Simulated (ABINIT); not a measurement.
# H (P4/mmm): phonons by linear response, part 3 of 3

How does H (P4/mmm) vibrate, and is this structure a minimum?

ABINIT 10.8.3; DFT LDA, scalar-relativistic, plane waves, PseudoDojo norm-conserving pseudopotentials.

So far. Step 3 (Relaxation): The volume changes by -14.4 % in this run and stands -14.4 % from the first cell. Step 4 (Self-consistent run for the response): The cell stands at -0.27 GPa: the relaxation ran with a smoothed and higher cutoff and on another k mesh. The relaxed cell has a = 2.429, c = 0.999 Å (conventional setting).

### 8. Phonons on a q mesh

Linear response treats each wavevector in the unit cell, with no supercell; the 4×4×9 mesh fixes the range of the force constants to be had.

dfpt_q.abi

```
ndtset 29

# wavevectors
qpt1 0.25 0.0 0.0
qpt2 0.5 0.0 0.0
qpt3 0.25 0.25 0.0
qpt4 0.5 0.25 0.0
qpt5 0.5 0.5 0.0
qpt6 0.0 0.0 0.1111111111
qpt7 0.25 0.0 0.1111111111
qpt8 0.5 0.0 0.1111111111
qpt9 0.25 0.25 0.1111111111
qpt10 0.5 0.25 0.1111111111
qpt11 0.5 0.5 0.1111111111
qpt12 0.0 0.0 0.2222222222
qpt13 0.25 0.0 0.2222222222
qpt14 0.5 0.0 0.2222222222
qpt15 0.25 0.25 0.2222222222
qpt16 0.5 0.25 0.2222222222
qpt17 0.5 0.5 0.2222222222
qpt18 0.0 0.0 0.3333333333
qpt19 0.25 0.0 0.3333333333
qpt20 0.5 0.0 0.3333333333
qpt21 0.25 0.25 0.3333333333
qpt22 0.5 0.25 0.3333333333
qpt23 0.5 0.5 0.3333333333
qpt24 0.0 0.0 0.4444444444
qpt25 0.25 0.0 0.4444444444
qpt26 0.5 0.0 0.4444444444
qpt27 0.25 0.25 0.4444444444
qpt28 0.5 0.25 0.4444444444
qpt29 0.5 0.5 0.4444444444

# displacements
getwfk_filepath "gso_WFK"
getwfq_filepath "gso_WFK"
kptopt 3
nqpt 1
rfphon 1
rfatpol 1 1
rfdir 1 1 1
tolvrs 1.0d-10
prtwf 0

# basis, mesh and filling
ecut 31.0
ngkpt 16 16 36
nshiftk 1
shiftk 0.0 0.0 0.0
istwfk *1
occopt 3
tsmear 0.01
nband 5
nstep 100
diemac 1000000.0
prtebands 0
prtgsr 0
useylm 1

# cell and atoms
acell 4.590894034 4.590894034 1.887211302
rprim 
    1.0 0.0 0.0
    0.0 1.0 0.0
    0.0 0.0 1.0
ntypat 1
znucl 1
natom 1
typat 1
xred 
    0.0 0.0 0.5
pp_dirpath "./pseudo"
pseudos "H.upf"
```

Command:

```sh
$ OMP_NUM_THREADS=1 mpirun -n 4 abinit dfpt_q.abi > dfpt_q.log
```

Numbers of over 12 decimals in the logs are rounded to 6 here.

dfpt_q.abo, the main output file:

```text
[banners, grids, parts of the stress and lines that vanish by symmetry left out]
- input  file    -> dfpt_q.abi
- output file    -> dfpt_q.abo
- root for input  files -> dfpt_qi
[...]
DATASET    1 : space group P4/m m m (#123); Bravais tP (primitive tetrag.)
[...]
nfft =        5760          nkpt =        9216
[...]
DATASET    2 : space group P4/m m m (#123); Bravais tP (primitive tetrag.)
[...]
nfft =        5760          nkpt =        9216
[...]
DATASET    3 : space group P4/m m m (#123); Bravais tP (primitive tetrag.)
[...]
nfft =        5760          nkpt =        9216
[...]
DATASET    4 : space group P4/m m m (#123); Bravais tP (primitive tetrag.)
[...]
nfft =        5760          nkpt =        9216
[...]
DATASET   28 : space group P4/m m m (#123); Bravais tP (primitive tetrag.)
[...]
nfft =        5760          nkpt =        9216
[...]
DATASET   29 : space group P4/m m m (#123); Bravais tP (primitive tetrag.)
[...]
nfft =        5760          nkpt =        9216
[...]
== DATASET  1 ==================================================================
[...]
cutoff_energies: {ecut:  31.0, pawecutdg:  -1.0, }
[...]
Perturbation : displacement of atom   1   along direction   1
[...]
-ETOT  1  0.182741     -3.101E+01 6.177E-01 1.621E+03
 ETOT  2  8.12586200579197E-02 -1.015E-01 5.104E-04 4.282E+02
 ETOT  3  5.97549570658167E-02 -2.150E-02 2.634E-04 3.990E+01
 ETOT  4  5.81139373746815E-02 -1.641E-03 5.742E-06 4.431E+00
 ETOT  5  5.78832920895316E-02 -2.306E-04 4.673E-07 1.586E-02
[...]
At SCF step    9       vres2   =  9.62E-12 < tolvrs=  1.00E-10 =>converged.
[...]
Perturbation : displacement of atom   1   along direction   2
[...]
-ETOT  1  2.09868968364280E-02 -2.420E+01 6.757E-01 8.209E+01
[...]
At SCF step    7       vres2   =  2.94E-12 < tolvrs=  1.00E-10 =>converged.
[...]
Perturbation : displacement of atom   1   along direction   3
[...]
-ETOT  1  1.35019822690152E-05 -1.666E+00 8.170E-02 1.472E-01
[...]
At SCF step    5       vres2   =  5.23E-13 < tolvrs=  1.00E-10 =>converged.
[...]
Phonon wavevector (reduced coordinates) :  0.25000  0.00000  0.00000
 Phonon energies in Hartree :
[...]
Phonon frequencies in cm-1    :
- -1.012715E+02 -8.711934E+00  2.683256E+02
[...]
== DATASET  2 ==================================================================
[...]
cutoff_energies: {ecut:  31.0, pawecutdg:  -1.0, }
[...]
-  1.00000   1.00000  180309                  znucl, zion, pspdat
[...]
Perturbation : displacement of atom   1   along direction   1
[...]
-ETOT  1  0.708406     -1.413E+01 1.216E+02 4.151E+00
[...]
At SCF step    6       vres2   =  6.80E-11 < tolvrs=  1.00E-10 =>converged.
[...]
Perturbation : displacement of atom   1   along direction   3
[...]
-ETOT  1 -6.02430086629413E-04 -6.015E+00 2.950E+01 5.515E+01
[...]
ETOT  5 -4.58805047519670E-02 -5.507E-09 1.570E+01 1.324E-08
 ETOT  6 -4.58805047541342E-02 -2.167E-12 1.706E+00 4.326E-11
 At SCF step    6       vres2   =  4.33E-11 < tolvrs=  1.00E-10 =>converged.
[...]
Phonon wavevector (reduced coordinates) :  0.50000  0.50000  0.44444
 Phonon energies in Hartree :
[...]
Phonon frequencies in cm-1    :
- -5.811393E+02  9.383291E+02  9.383291E+02
[...]
etotal20    7.6203959285E-01
           etotal21
================================================================================
```

Wall time 53 min (4 MPI ranks of Arm Neoverse V1, shared host); 3.5 h of CPU time.

Read from the output:

```
lowest mode on the q mesh (acoustic ones at the zone centre apart) : -1542 cm⁻¹
```

Frequencies (cm⁻¹) before the sum rule at the irreducible wavevectors but Γ, which is solved apart; negative means imaginary. Frequencies by wavevector:

```
   q (fractions)  star  mode 1  mode 2  mode 3
        0.25 0 0     4  -101.3   -8.71   268.3
         0.5 0 0     2  -144.1  -16.34   404.3
     0.25 0.25 0     4  -16.33     247     273
      0.5 0.25 0     4  -21.72   262.1   385.1
       0.5 0.5 0     1  -24.54   338.4   338.4
      0 0 0.1111     2   135.2   135.2    1225
   0.25 0 0.1111     8   76.68   289.7    1180
    0.5 0 0.1111     4  -85.23   385.8    1149
0.25 0.25 0.1111     8   262.1   291.7    1153
 0.5 0.25 0.1111     8     264   380.5    1133
  0.5 0.5 0.1111     2   375.4   375.4    1120
      0 0 0.2222     2   509.5   509.5    2080
   0.25 0 0.2222     8   507.7   540.5    2056
    0.5 0 0.2222     4   503.1   573.4    2036
0.25 0.25 0.2222     8   534.9   545.4    2038
 0.5 0.25 0.2222     8   541.2   571.5    2024
  0.5 0.5 0.2222     2   569.3   569.3    2013
      0 0 0.3333     2   846.2   846.2    2360
   0.25 0 0.3333     8   849.7     852    2365
    0.5 0 0.3333     4   852.7   858.8    2368
0.25 0.25 0.3333     8   854.9   856.1    2371
 0.5 0.25 0.3333     8   859.3     862    2375
  0.5 0.5 0.3333     2   864.8   864.8    2380
      0 0 0.4444     2   -1542   940.4   940.4
   0.25 0 0.4444     8   -1360   939.9   940.8
    0.5 0 0.4444     4   -1137     936   941.3
0.25 0.25 0.4444     8   -1125   938.5   943.6
 0.5 0.25 0.4444     8  -872.8   937.2   942.2
  0.5 0.5 0.4444     2  -581.1   938.3   938.3
```

### 9. Dispersion

anaddb transforms the dynamical matrices to force constants and back along the path; points of the mesh come back as solved, but for the sum rule and, in polar crystals, the LO-TO term at Γ; the rest is interpolation.

anaddb.abi

```
ddb_filepath "all_DDB"
output_file "anaddb.abo"
outdata_prefix "anaddb"
ifcflag 1
ngqpt 4 4 9
nqshft 1
q1shft 0.0 0.0 0.0
asr 1
chneut 0
dipdip 0
dipquad 0
quadquad 0
enunit 0
eivec 0
nph1l 93
qph1l 
    0.0 0.0 0.0 1.0
    0.0 0.05 0.0 1.0
    0.0 0.1 0.0 1.0
    0.0 0.15 0.0 1.0
    0.0 0.2 0.0 1.0
    0.0 0.25 0.0 1.0
    0.0 0.3 0.0 1.0
    0.0 0.35 0.0 1.0
    0.0 0.4 0.0 1.0
    0.0 0.45 0.0 1.0
    0.0 0.5 0.0 1.0
    0.05 0.5 0.0 1.0
    0.1 0.5 0.0 1.0
    0.15 0.5 0.0 1.0
    0.2 0.5 0.0 1.0
    0.25 0.5 0.0 1.0
    0.3 0.5 0.0 1.0
    0.35 0.5 0.0 1.0
    0.4 0.5 0.0 1.0
    0.45 0.5 0.0 1.0
    0.5 0.5 0.0 1.0
    0.45 0.45 0.0 1.0
    0.4 0.4 0.0 1.0
    0.35 0.35 0.0 1.0
    0.3 0.3 0.0 1.0
    0.25 0.25 0.0 1.0
    0.2 0.2 0.0 1.0
    0.15 0.15 0.0 1.0
    0.1 0.1 0.0 1.0
    0.05 0.05 0.0 1.0
    0.0 0.0 0.0 1.0
    0.0 0.0 0.05 1.0
    0.0 0.0 0.1 1.0
    0.0 0.0 0.15 1.0
    0.0 0.0 0.2 1.0
    0.0 0.0 0.25 1.0
    0.0 0.0 0.3 1.0
    0.0 0.0 0.35 1.0
    0.0 0.0 0.4 1.0
    0.0 0.0 0.45 1.0
    0.0 0.0 0.5 1.0
    0.0 0.05 0.5 1.0
    0.0 0.1 0.5 1.0
    0.0 0.15 0.5 1.0
    0.0 0.2 0.5 1.0
    0.0 0.25 0.5 1.0
    0.0 0.3 0.5 1.0
    0.0 0.35 0.5 1.0
    0.0 0.4 0.5 1.0
    0.0 0.45 0.5 1.0
    0.0 0.5 0.5 1.0
    0.05 0.5 0.5 1.0
    0.1 0.5 0.5 1.0
    0.15 0.5 0.5 1.0
    0.2 0.5 0.5 1.0
    0.25 0.5 0.5 1.0
    0.3 0.5 0.5 1.0
    0.35 0.5 0.5 1.0
    0.4 0.5 0.5 1.0
    0.45 0.5 0.5 1.0
    0.5 0.5 0.5 1.0
    0.45 0.45 0.5 1.0
    0.4 0.4 0.5 1.0
    0.35 0.35 0.5 1.0
    0.3 0.3 0.5 1.0
    0.25 0.25 0.5 1.0
    0.2 0.2 0.5 1.0
    0.15 0.15 0.5 1.0
    0.1 0.1 0.5 1.0
    0.05 0.05 0.5 1.0
    0.0 0.0 0.5 1.0
    0.0 0.5 0.0 1.0
    0.0 0.5 0.05 1.0
    0.0 0.5 0.1 1.0
    0.0 0.5 0.15 1.0
    0.0 0.5 0.2 1.0
    0.0 0.5 0.25 1.0
    0.0 0.5 0.3 1.0
    0.0 0.5 0.35 1.0
    0.0 0.5 0.4 1.0
    0.0 0.5 0.45 1.0
    0.0 0.5 0.5 1.0
    0.5 0.5 0.0 1.0
    0.5 0.5 0.05 1.0
    0.5 0.5 0.1 1.0
    0.5 0.5 0.15 1.0
    0.5 0.5 0.2 1.0
    0.5 0.5 0.25 1.0
    0.5 0.5 0.3 1.0
    0.5 0.5 0.35 1.0
    0.5 0.5 0.4 1.0
    0.5 0.5 0.45 1.0
    0.5 0.5 0.5 1.0
```

mrgddb.in

```
all_DDB
merged
30
dfpt_gammao_DDB
dfpt_qo_DS1_DDB
dfpt_qo_DS2_DDB
dfpt_qo_DS3_DDB
dfpt_qo_DS4_DDB
dfpt_qo_DS5_DDB
dfpt_qo_DS6_DDB
dfpt_qo_DS7_DDB
dfpt_qo_DS8_DDB
dfpt_qo_DS9_DDB
dfpt_qo_DS10_DDB
dfpt_qo_DS11_DDB
dfpt_qo_DS12_DDB
dfpt_qo_DS13_DDB
dfpt_qo_DS14_DDB
dfpt_qo_DS15_DDB
dfpt_qo_DS16_DDB
dfpt_qo_DS17_DDB
dfpt_qo_DS18_DDB
dfpt_qo_DS19_DDB
dfpt_qo_DS20_DDB
dfpt_qo_DS21_DDB
dfpt_qo_DS22_DDB
dfpt_qo_DS23_DDB
dfpt_qo_DS24_DDB
dfpt_qo_DS25_DDB
dfpt_qo_DS26_DDB
dfpt_qo_DS27_DDB
dfpt_qo_DS28_DDB
dfpt_qo_DS29_DDB
```

Command:

```sh
$ mrgddb < mrgddb.in > mrgddb.log
$ OMP_NUM_THREADS=1 anaddb anaddb.abi > anaddb.log
```

anaddb.abo, the main output file:

```text
[banners, grids, parts of the stress and lines that vanish by symmetry left out]
-outvars_anaddb: echo values of input variables ----------------------

 Flags :
[...]
Phonon wavevector (reduced coordinates) :  0.00000  0.00000  0.00000
 Phonon energies in Hartree :
[...]
Phonon frequencies in cm-1    :
-  0.000000E+00  0.000000E+00  0.000000E+00
[...]
Phonon wavevector (reduced coordinates) :  0.00000  0.05000  0.00000
 Phonon energies in Hartree :
[...]
Phonon frequencies in cm-1    :
- -2.227307E+01 -1.015600E+00  5.542306E+01
[...]
Phonon wavevector (reduced coordinates) :  0.00000  0.10000  0.00000
 Phonon energies in Hartree :
[...]
Phonon frequencies in cm-1    :
- -4.403646E+01 -2.363921E+00  1.106783E+02
[...]
Phonon wavevector (reduced coordinates) :  0.00000  0.15000  0.00000
 Phonon energies in Hartree :
[...]
Phonon frequencies in cm-1    :
- -6.478448E+01 -4.161344E+00  1.653040E+02
[...]
Phonon wavevector (reduced coordinates) :  0.00000  0.20000  0.00000
 Phonon energies in Hartree :
[...]
Phonon frequencies in cm-1    :
- -8.402129E+01 -6.334691E+00  2.183481E+02
[...]
Phonon wavevector (reduced coordinates) :  0.00000  0.25000  0.00000
 Phonon energies in Hartree :
[...]
Phonon frequencies in cm-1    :
- -1.012698E+02 -8.711060E+00  2.683263E+02
  Phonon wavevector (reduced coordinates) :  0.00000  0.30000  0.00000
 Phonon energies in Hartree :
[...]
Phonon frequencies in cm-1    :
- -1.160845E+02 -1.107443E+01  3.133325E+02
  Phonon wavevector (reduced coordinates) :  0.00000  0.35000  0.00000
 Phonon energies in Hartree :
[...]
Phonon frequencies in cm-1    :
- -1.280665E+02 -1.320110E+01  3.512616E+02
  Phonon wavevector (reduced coordinates) :  0.00000  0.40000  0.00000
 Phonon energies in Hartree :
[...]
Phonon frequencies in cm-1    :
- -1.368816E+02 -1.488671E+01  3.800842E+02
  Phonon wavevector (reduced coordinates) :  0.00000  0.45000  0.00000
 Phonon energies in Hartree :
[...]
Phonon frequencies in cm-1    :
- -1.422764E+02 -1.596826E+01  3.981193E+02
  Phonon wavevector (reduced coordinates) :  0.00000  0.50000  0.00000
 Phonon energies in Hartree :
[...]
Phonon frequencies in cm-1    :
- -1.440926E+02 -1.634084E+01  4.042596E+02
  Phonon wavevector (reduced coordinates) :  0.05000  0.50000  0.00000
 Phonon energies in Hartree :
[...]
Phonon frequencies in cm-1    :
- -1.239668E+02 -1.669664E+01  4.038844E+02
  Phonon wavevector (reduced coordinates) :  0.10000  0.50000  0.00000
 Phonon energies in Hartree :
[...]
Phonon frequencies in cm-1    :
- -1.766022E+01 -1.741183E+01  4.024781E+02
  Phonon wavevector (reduced coordinates) :  0.15000  0.50000  0.00000
 Phonon energies in Hartree :
[...]
Phonon frequencies in cm-1    :
- -1.898579E+01  1.463096E+02  3.993378E+02
[...]
Phonon wavevector (reduced coordinates) :  0.15000  0.50000  0.50000
 Phonon energies in Hartree :
[...]
Phonon frequencies in cm-1    :
- -1.721630E+03  9.336372E+02  9.383910E+02
  Phonon wavevector (reduced coordinates) :  0.20000  0.50000  0.50000
 Phonon energies in Hartree :
[...]
Phonon frequencies in cm-1    :
- -1.667217E+03  9.334977E+02  9.372674E+02
  Phonon wavevector (reduced coordinates) :  0.25000  0.50000  0.50000
 Phonon energies in Hartree :
[...]
Phonon frequencies in cm-1    :
- -1.608984E+03  9.332277E+02  9.359812E+02
  Phonon wavevector (reduced coordinates) :  0.30000  0.50000  0.50000
 Phonon energies in Hartree :
[...]
Phonon frequencies in cm-1    :
- -1.553181E+03  9.328365E+02  9.346518E+02
  Phonon wavevector (reduced coordinates) :  0.35000  0.50000  0.50000
 Phonon energies in Hartree :
[...]
Phonon frequencies in cm-1    :
- -1.505149E+03  9.323795E+02  9.334154E+02
  Phonon wavevector (reduced coordinates) :  0.40000  0.50000  0.50000
 Phonon energies in Hartree :
[...]
Phonon frequencies in cm-1    :
- -1.468738E+03  9.319464E+02  9.324091E+02
[...]
Phonon wavevector (reduced coordinates) :  0.50000  0.50000  0.45000
 Phonon energies in Hartree :
[...]
Phonon frequencies in cm-1    :
- -8.018578E+02  9.374635E+02  9.374635E+02
  Phonon wavevector (reduced coordinates) :  0.50000  0.50000  0.50000
 Phonon energies in Hartree :
[...]
Phonon frequencies in cm-1    :
- -1.438618E+03  9.315223E+02  9.315223E+02
-
```

Run time: 0.59 s. Hardware: 1 thread.

Numbers from this step:

```yaml
lowest_frequency_on_the_path: -2149 cm⁻¹
```

Anaddb. The phonon branches at the labelled points (cm⁻¹):

| point | branch 1 | branch 2 | branch 3 |
| --- | --- | --- | --- |
| Γ | 0 | 0 | 0 |
| X | -144 | -16 | 404 |
| M | -24 | 338 | 338 |
| Γ | 0 | 0 | 0 |
| Z | -2149 | 940 | 940 |
| R | -1805 | 934 | 940 |
| A | -1439 | 932 | 932 |
| Z | -2149 | 940 | 940 |
| jump to X | -144 | -16 | 404 |
| R | -1805 | 934 | 940 |
| jump to M | -24 | 338 | 338 |
| A | -1439 | 932 | 932 |

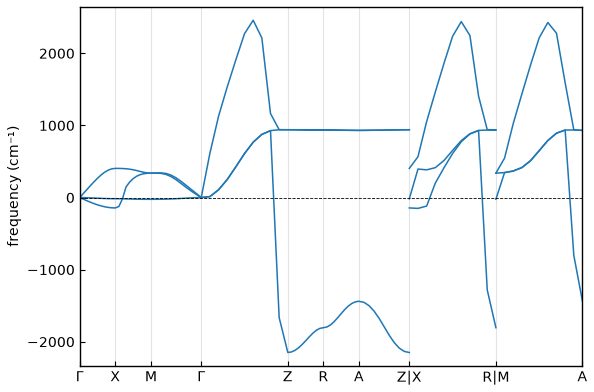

Phonon branches along the path.

The path dips to 2149i cm⁻¹.

### 10. Density of states

Sums over the zone need many more wavevectors than were solved, so the interpolation is sampled on a dense mesh.

anaddb.abi

```
ddb_filepath "all_DDB"
output_file "anaddb.abo"
outdata_prefix "anaddb"
ifcflag 1
ngqpt 4 4 9
nqshft 1
q1shft 0.0 0.0 0.0
asr 1
chneut 0
dipdip 0
dipquad 0
quadquad 0
prtdos 2
ng2qpt 19 19 24
dosdeltae 4.5563e-06
ntemper 11
temperinc 100.0
tempermin 0.0
```

Command:

```sh
$ OMP_NUM_THREADS=1 anaddb anaddb.abi > anaddb.log
```

anaddb.abo, the main output file:

```text
-outvars_anaddb: echo values of input variables ----------------------

 Flags :
     ifcflag         1
 Miscellaneous information :
         asr         1
      chneut         0
 Interatomic Force Constants Inputs :
      dipdip         0
     dipquad         0
    quadquad         0
      ifcana         0
      ifcout         0
 Description of grid 1 :
        brav         1
       ngqpt         4         4         9
      nqshft         1
      q1shft
                     0.00000000E+00  0.00000000E+00  0.00000000E+00
 Phonon DOS information :
   dosdeltae  4.55630000E-06
    dossmear  4.55633525E-06
 Description of grid 2 (Fourier interp. or BZ sampling):
      ng2qpt        19        19        24
      ngrids         4
      q2shft         0.00000000E+00  0.00000000E+00  0.00000000E+00

================================================================================

 read the DDB information and perform some checks

  ==== Info on the Cryst% object ====
 Real(R)+Recip(G) space primitive vectors, cartesian coordinates (Bohr,Bohr^-1):
 R(1)=  4.5908940  0.0000000  0.0000000  G(1)=  0.2178225  0.0000000  0.0000000
 R(2)=  0.0000000  4.5908940  0.0000000  G(2)=  0.0000000  0.2178225  0.0000000
 R(3)=  0.0000000  0.0000000  1.8872113  G(3)=  0.0000000  0.0000000  0.5298824
 Unit cell volume ucvol=  3.9775447E+01 bohr^3
 Angles (23,13,12)=  9.00000000E+01  9.00000000E+01  9.00000000E+01 degrees
 Time-reversal symmetry is present
 Reduced atomic positions [iatom, xred, symbol]:
    1)    0.0000000  0.0000000  0.5000000   H

 DDB file with 30 blocks has been read.

================================================================================

 Calculation of the interatomic forces

       Homogeneous q point set in the B.Z.
 Grid q points  :      144
 greater than 80, so only write 20 of them
  1)   0.00000000E+00  0.00000000E+00  0.00000000E+00
  2)   2.50000000E-01  0.00000000E+00  0.00000000E+00
  3)   5.00000000E-01  0.00000000E+00  0.00000000E+00
  4)  -2.50000000E-01  0.00000000E+00  0.00000000E+00
  5)   0.00000000E+00  2.50000000E-01  0.00000000E+00
  6)   2.50000000E-01  2.50000000E-01  0.00000000E+00
  7)   5.00000000E-01  2.50000000E-01  0.00000000E+00
  8)  -2.50000000E-01  2.50000000E-01  0.00000000E+00
  9)   0.00000000E+00  5.00000000E-01  0.00000000E+00
 10)   2.50000000E-01  5.00000000E-01  0.00000000E+00
 11)   5.00000000E-01  5.00000000E-01  0.00000000E+00
 12)  -2.50000000E-01  5.00000000E-01  0.00000000E+00
 13)   0.00000000E+00 -2.50000000E-01  0.00000000E+00
 14)   2.50000000E-01 -2.50000000E-01  0.00000000E+00
 15)   5.00000000E-01 -2.50000000E-01  0.00000000E+00
 16)  -2.50000000E-01 -2.50000000E-01  0.00000000E+00
 17)   0.00000000E+00  0.00000000E+00  1.11111111E-01
 18)   2.50000000E-01  0.00000000E+00  1.11111111E-01
 19)   5.00000000E-01  0.00000000E+00  1.11111111E-01
 20)  -2.50000000E-01  0.00000000E+00  1.11111111E-01

 The interatomic forces have been obtained

================================================================================

 Calculation of phonon density of states

 Average speed of sound partial sums:     0.4627663875E-02 (at units)
-                                   =          10.1239 [km/s]

 Debye frequency from partial sums:     0.5284133550E-02 (Ha)
-                                 =     0.3476792855E+02 (THz)
-Debye temperature from partial sums:     0.1668597403E+04 (K)

 Average speed of sound partial sums:     0.4627663875E-02 (at units)
-                                   =          10.1239 [km/s]

 Debye frequency from partial sums:     0.5284133550E-02 (Ha)
-                                 =     0.3476792855E+02 (THz)
-Debye temperature from partial sums:     0.1668597403E+04 (K)

 Average speed of sound:     0.4456087417E-04 (at units)
-                      =           0.0975 [km/s]

 Debye frequency from DOS:     0.5088217653E-04 (Ha)
-                        =     0.3347886388E+00 (THz)
-Debye temperature from DOS:     0.1606732056E+02 (K)

-
```

Wall time 6.1 s (1 thread).

Read from the output:

* share of modes beyond 3i cm⁻¹ on the dense interpolated mesh: 0.0667

The phonon density of states has structure finer than the step of the table below, so its rows give means over 500 cm⁻¹, whole bins alone (the curve runs from -2257 to 2543 cm⁻¹). Peaks (cm⁻¹: height): 367.4: 0.00379, 943.4: 0.0106, 2383.4: 0.00174.

Tetrahedra. Table of phonon density of states by wavenumber; means over each step:

```csv
wavenumber (cm⁻¹),phonon density of states (1/cm⁻¹/cell)
-2000,4.8e-5
-1500,1.3e-4
-1000,4.7e-5
-500,4.0e-5
0,6.7e-4
500,0.00201
1000,0.00191
1500,3.4e-4
2000,4.2e-4
```

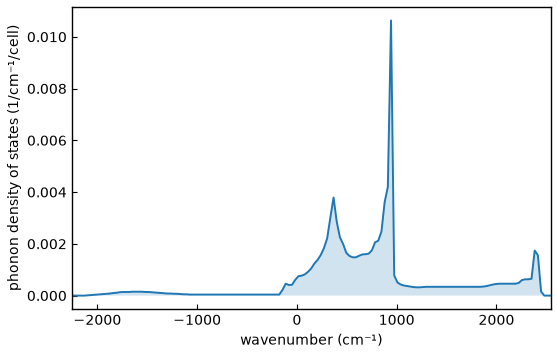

Phonon density of states, plotted against wavenumber.

### 11. Summary of results

```json
{
 "space group after relaxation": "P4/mmm",
 "volume per atom": "5.89 Å³",
 "q mesh": "4×4×9",
 "lowest mode on the q mesh (acoustic ones at the zone centre apart)": "-1542 cm⁻¹",
 "imaginary modes on the q mesh": "yes"
}
```

In words: H (P4/mmm) is unstable: a mode solved on the 4×4×9 mesh is imaginary, 1542i cm⁻¹; its spectrum reaches 2459 cm⁻¹. The most unstable solved mode lies at q = (0, 0, 0.444), inside the zone; other wavevectors are about as unstable. These are harmonic frequencies: anharmonic shifts and widths and the lattice's thermal expansion are left out. The Fermi-Dirac smearing of 0.01 Ha is an electronic temperature of 3158 K, which adds a pressure of its own and can shift the volume and soft modes. In a metal the frequencies hang on the k mesh and the smearing, most of all near Kohn anomalies. The q mesh stands for a supercell only 9.0 Å across, so branches between the solved wavevectors are rough. The structure comes from a database and need not be the phase that is stable at ambient conditions.

[Host names and launcher messages were left out of these logs when they were recorded.]

[Logs are printed without paths, hosts, clocks, repeated set-up lines and the standing remarks that a program may print on its own settings, such as how far it seeks lower states.]

[Hosts, paths, dates, database ids (printed as entryN), source tags and the programs' standing remarks are cut or masked in the printed files.]
